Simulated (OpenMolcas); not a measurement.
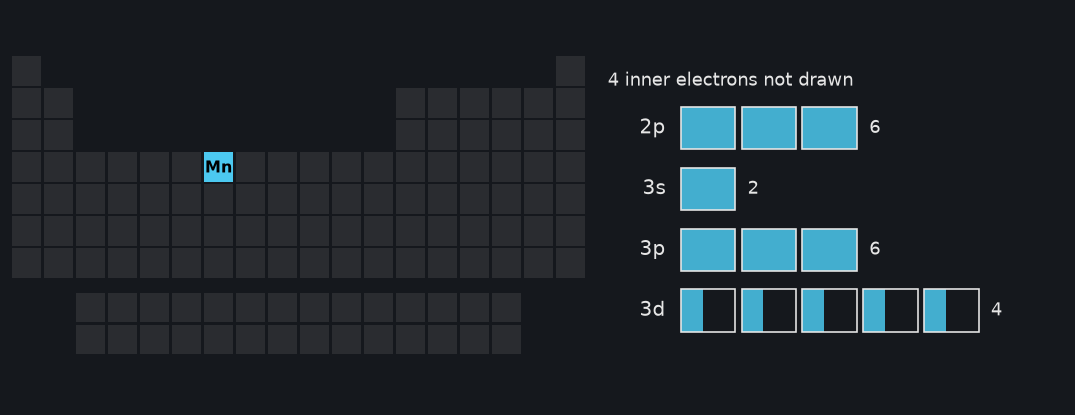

Left, the place of manganese in the periodic table; right, the outer shells of the leading configuration of the lowest level: a box for each of the 2l + 1 orbitals, shaded by the share of the shell that is filled, with the electron count at the right.

# Multiconfigurational calculation for Mn³⁺ (part 1 of 2)

System: Mn³⁺, among 6 point charges of −2.2 e at 2.06 Å, trigonal prism (D3h), axial distortion 0.96, whose field is part of the energies.
Method: state-averaged CASSCF, active space 4 electrons in the shell 3d, basis ANO-RCC-VDZP, DKH2 scalar Hamiltonian, spin-orbit coupling by RASSI with atomic mean-field integrals (OpenMolcas).

### Output (extracts)
```
--- SEWARD ---
Basis set label: MN.ANO-RCC...5S4P2D1F.

      Electronic valence basis set:
      ------------------
      Associated Effective Charge  25.000000 au
      Associated Actual Charge     25.000000 au
      Nuclear Model: Point charge

      Shell  nPrim  nBasis  Cartesian Spherical Contaminant
         s      21       5        X
         p      15       4        X
         d      10       2                 X
         f       6       1                 X
                  Relativistic Douglas-Kroll-Hess integrals:
                    - DKH order of Hamiltonian: 2
                    - DKH order of Properties : 0
                  Atomic mean-field integrals
--- RASSCF ---
Wave function specifications:
      -----------------------------

      Number of closed shell electrons          18
      Number of electrons in active shells       4
      Max number of holes in RAS1 space          0
      Max nr of electrons in RAS3 space          0
      Number of inactive orbitals                9
      Number of active orbitals                  5
      Number of secondary orbitals              20
      Spin quantum number                      2.0
      State symmetry                             1
Orbital specifications:
      -----------------------

      Symmetry species                           1
                                                 a
      Frozen orbitals                            0
      Inactive orbitals                          9
      Active orbitals                            5
      RAS1 orbitals                              0
      RAS2 orbitals                              5
      RAS3 orbitals                              0
      Secondary orbitals                        20
      Deleted orbitals                           0
      Number of basis functions                 34
      Number of CSFs                             5
      Number of root(s) required                 5
      Iter CI   SX   CI       RASSCF       Energy    max ROT     max BLB   max BLB  Level Ln srch  Step   QN
          iter iter root      energy       change     param      element    value   shift minimum  type update
 Nr of preliminary CI iterations:   1
      Total energies have been shifted. Add                -1000.00 au
        1   1    8    0  -165.39904560    0.00E+00  -1.72E-01*   9  22 1 -3.53E-01*  0.12   0.00    SX    NO
        2   1    8    0  -165.56089146   -1.62E-01* -4.76E-02    8  21 1  2.13E-01*  0.39   0.00    SX    NO
        3   1    8    0  -165.57896665   -1.81E-02*  1.90E-02    9  22 1 -5.25E-02*  0.29   0.00    SX    NO
        4   1    8    0  -165.58088659   -1.92E-03* -7.16E-03    8  21 1  2.45E-02*  0.32   0.00    SX    NO
        5   1    7    0  -165.58119082   -3.04E-04* -2.00E-03    9  22 1 -8.85E-03*  0.31   0.72    QN   YES
        6   1    6    0  -165.58124340   -5.26E-05*  1.66E-04    8  10 1 -1.23E-04*  0.31   1.01    QN   YES
        7   1    4    0  -165.58124348   -7.89E-08* -6.68E-05    8  10 1 -4.62E-05   0.31   1.35    QN   YES
        8   1    4    0  -165.58124348   -6.81E-09  -3.41E-06    8  10 1 -6.08E-06   0.31   1.01    QN   YES
      Convergence after  8 iterations
        9   1    4    0  -165.58124348   -5.05E-11  -3.41E-06    7  14 1  1.91E-06   0.31   1.01    QN   YES
      Natural orbitals and occupation numbers for root  1
      sym 1:   1.000000   1.000000   1.000000  -0.000000   1.000000
      Natural orbitals and occupation numbers for root  2
      sym 1:   1.000000   0.000000   1.000000   1.000000   1.000000
      Natural orbitals and occupation numbers for root  3
      sym 1:   1.000000   1.000000   0.000000   1.000000   1.000000
::    RASSCF root number  1 Total energy:  -1165.59416919
::    RASSCF root number  2 Total energy:  -1165.59416915
::    RASSCF root number  3 Total energy:  -1165.58930637
::    RASSCF root number  4 Total energy:  -1165.56428635
::    RASSCF root number  5 Total energy:  -1165.56428635
--- RASSCF ---
Wave function specifications:
      -----------------------------

      Number of closed shell electrons          18
      Number of electrons in active shells       4
      Max number of holes in RAS1 space          0
      Max nr of electrons in RAS3 space          0
      Number of inactive orbitals                9
      Number of active orbitals                  5
      Number of secondary orbitals              20
      Spin quantum number                      1.0
      State symmetry                             1
Orbital specifications:
      -----------------------

      Symmetry species                           1
                                                 a
      Frozen orbitals                            0
      Inactive orbitals                          9
      Active orbitals                            5
      RAS1 orbitals                              0
      RAS2 orbitals                              5
      RAS3 orbitals                              0
      Secondary orbitals                        20
      Deleted orbitals                           0
      Number of basis functions                 34
      Number of CSFs                            45
      Number of root(s) required                45
      Iter CI   SX   CI       RASSCF       Energy    max ROT     max BLB   max BLB  Level Ln srch  Step   QN
          iter iter root      energy       change     param      element    value   shift minimum  type update
 Nr of preliminary CI iterations:   1
      Total energies have been shifted. Add                -1000.00 au
        1   1    7    0  -165.41766736    0.00E+00  -1.55E-02   12  25 1 -1.77E-02*  0.30   0.00    SX    NO
        2   1    8    0  -165.41885222   -1.18E-03*  2.62E-03    7  21 1 -1.82E-02*  0.28   0.00    SX    NO
        3   1    7    0  -165.41896504   -1.13E-04*  1.89E-03    7  21 1  3.53E-03*  0.29   0.00    SX    NO
        4   1    7    0  -165.41898017   -1.51E-05*  5.85E-04    9  22 1 -2.29E-03*  0.29   0.00    SX    NO
        5   1    6    0  -165.41898248   -2.31E-06*  1.99E-04    7  21 1  7.47E-04*  0.29   0.72    QN   YES
        6   1    5    0  -165.41898293   -4.47E-07*  2.42E-05    9  22 1 -2.60E-05   0.29   1.01    QN   YES
        7   1    4    0  -165.41898293   -1.84E-09   1.01E-05    9  22 1 -8.75E-06   0.29   1.34    QN   YES
      Convergence after  7 iterations
        8   1    4    0  -165.41898293   -1.45E-10   1.01E-05    7  21 1  5.21E-07   0.29   1.34    QN   YES
      Natural orbitals and occupation numbers for root  1
      sym 1:   0.998665   0.499999   1.000000   0.500001   1.001335
      Natural orbitals and occupation numbers for root  2
      sym 1:   1.001334   0.499999   1.000000   0.500001   0.998665
      Natural orbitals and occupation numbers for root  3
      sym 1:   0.967044   0.144444   1.777012   0.144455   0.967044
::    RASSCF root number  1 Total energy:  -1165.48986730
::    RASSCF root number  2 Total energy:  -1165.48986730
::    RASSCF root number  3 Total energy:  -1165.48590545
::    RASSCF root number  4 Total energy:  -1165.48554724
::    RASSCF root number  5 Total energy:  -1165.48554724
::    RASSCF root number  6 Total energy:  -1165.48325104
::    RASSCF root number  7 Total energy:  -1165.48321031
::    RASSCF root number  8 Total energy:  -1165.47994309
::    RASSCF root number  9 Total energy:  -1165.47994306
::    RASSCF root number 10 Total energy:  -1165.47830028
::    RASSCF root number 11 Total energy:  -1165.47830028
::    RASSCF root number 12 Total energy:  -1165.47515631
::    RASSCF root number 13 Total energy:  -1165.47515631
::    RASSCF root number 14 Total energy:  -1165.46726149
::    RASSCF root number 15 Total energy:  -1165.46726149
::    RASSCF root number 16 Total energy:  -1165.46382738
::    RASSCF root number 17 Total energy:  -1165.46382738
::    RASSCF root number 18 Total energy:  -1165.46370679
::    RASSCF root number 19 Total energy:  -1165.45881622
::    RASSCF root number 20 Total energy:  -1165.45869177
::    RASSCF root number 21 Total energy:  -1165.45367633
::    RASSCF root number 22 Total energy:  -1165.44841266
::    RASSCF root number 23 Total energy:  -1165.44248452
::    RASSCF root number 24 Total energy:  -1165.44244554
::    RASSCF root number 25 Total energy:  -1165.43999102
::    RASSCF root number 26 Total energy:  -1165.43999102
::    RASSCF root number 27 Total energy:  -1165.43453302
::    RASSCF root number 28 Total energy:  -1165.43453302
::    RASSCF root number 29 Total energy:  -1165.43438530
::    RASSCF root number 30 Total energy:  -1165.43438530
--- RASSCF ---
Wave function specifications:
      -----------------------------

      Number of closed shell electrons          18
      Number of electrons in active shells       4
      Max number of holes in RAS1 space          0
      Max nr of electrons in RAS3 space          0
      Number of inactive orbitals                9
      Number of active orbitals                  5
      Number of secondary orbitals              20
      Spin quantum number                      0.0
      State symmetry                             1
Orbital specifications:
      -----------------------

      Symmetry species                           1
                                                 a
      Frozen orbitals                            0
      Inactive orbitals                          9
      Active orbitals                            5
      RAS1 orbitals                              0
      RAS2 orbitals                              5
      RAS3 orbitals                              0
      Secondary orbitals                        20
      Deleted orbitals                           0
      Number of basis functions                 34
      Number of CSFs                            50
      Number of root(s) required                50
      Iter CI   SX   CI       RASSCF       Energy    max ROT     max BLB   max BLB  Level Ln srch  Step   QN
          iter iter root      energy       change     param      element    value   shift minimum  type update
 Nr of preliminary CI iterations:   1
      Total energies have been shifted. Add                -1000.00 au
        1   1    7    0  -165.33851359    0.00E+00  -7.77E-03   12  25 1 -8.84E-03*  0.28   0.00    SX    NO
        2   1    7    0  -165.33881110   -2.98E-04*  1.45E-03    7  21 1 -9.36E-03*  0.27   0.00    SX    NO
        3   1    7    0  -165.33884100   -2.99E-05* -9.79E-04    7  21 1  1.95E-03*  0.28   0.00    SX    NO
        4   1    7    0  -165.33884525   -4.26E-06*  3.27E-04    9  22 1 -1.24E-03*  0.28   0.00    SX    NO
        5   1    6    0  -165.33884594   -6.92E-07* -1.08E-04    7  21 1  4.26E-04*  0.28   0.71    QN   YES
        6   1    4    0  -165.33884609   -1.43E-07*  1.48E-05    9  22 1 -1.34E-05   0.28   1.01    QN   YES
        7   1    4    0  -165.33884609   -5.63E-10   6.94E-06    9  22 1 -4.67E-06   0.28   1.37    QN   YES
      Convergence after  7 iterations
        8   1    4    0  -165.33884609   -5.39E-11   6.94E-06    8  20 1  4.07E-07   0.28   1.37    QN   YES
      Natural orbitals and occupation numbers for root  1
      sym 1:   0.999367   0.102985   1.794152   0.104129   0.999367
      Natural orbitals and occupation numbers for root  2
      sym 1:   0.999371   0.102986   1.794152   0.104128   0.999362
      Natural orbitals and occupation numbers for root  3
      sym 1:   0.997680   0.500001   0.999994   0.500004   1.002321
::    RASSCF root number  1 Total energy:  -1165.43931297
::    RASSCF root number  2 Total energy:  -1165.43931297
::    RASSCF root number  3 Total energy:  -1165.43596780
::    RASSCF root number  4 Total energy:  -1165.43596780
::    RASSCF root number  5 Total energy:  -1165.43216025
::    RASSCF root number  6 Total energy:  -1165.42988363
::    RASSCF root number  7 Total energy:  -1165.42988352
::    RASSCF root number  8 Total energy:  -1165.42945004
::    RASSCF root number  9 Total energy:  -1165.42935298
::    RASSCF root number 10 Total energy:  -1165.42578284
::    RASSCF root number 11 Total energy:  -1165.42578283
::    RASSCF root number 12 Total energy:  -1165.42351172
::    RASSCF root number 13 Total energy:  -1165.42351172
::    RASSCF root number 14 Total energy:  -1165.41300535
::    RASSCF root number 15 Total energy:  -1165.41300533
::    RASSCF root number 16 Total energy:  -1165.41135909
::    RASSCF root number 17 Total energy:  -1165.40860559
::    RASSCF root number 18 Total energy:  -1165.40860559
::    RASSCF root number 19 Total energy:  -1165.40653599
::    RASSCF root number 20 Total energy:  -1165.40653599
::    RASSCF root number 21 Total energy:  -1165.40390328
::    RASSCF root number 22 Total energy:  -1165.40380682
::    RASSCF root number 23 Total energy:  -1165.39050703
::    RASSCF root number 24 Total energy:  -1165.38984223
::    RASSCF root number 25 Total energy:  -1165.38984222
::    RASSCF root number 26 Total energy:  -1165.37433237
::    RASSCF root number 27 Total energy:  -1165.37433237
::    RASSCF root number 28 Total energy:  -1165.35680479
::    RASSCF root number 29 Total energy:  -1165.35679324
::    RASSCF root number 30 Total energy:  -1165.34891897
```

(Continued in part 2.) Outcome of the run: converged.

Time and hardware: the OpenMolcas run behind this took 20 s on one thread (processor not recorded). Command: `OMP_NUM_THREADS=1 MOLCAS_MEM=1689 MOLCAS_PROJECT=a pymolcas a.inp > a.log`.
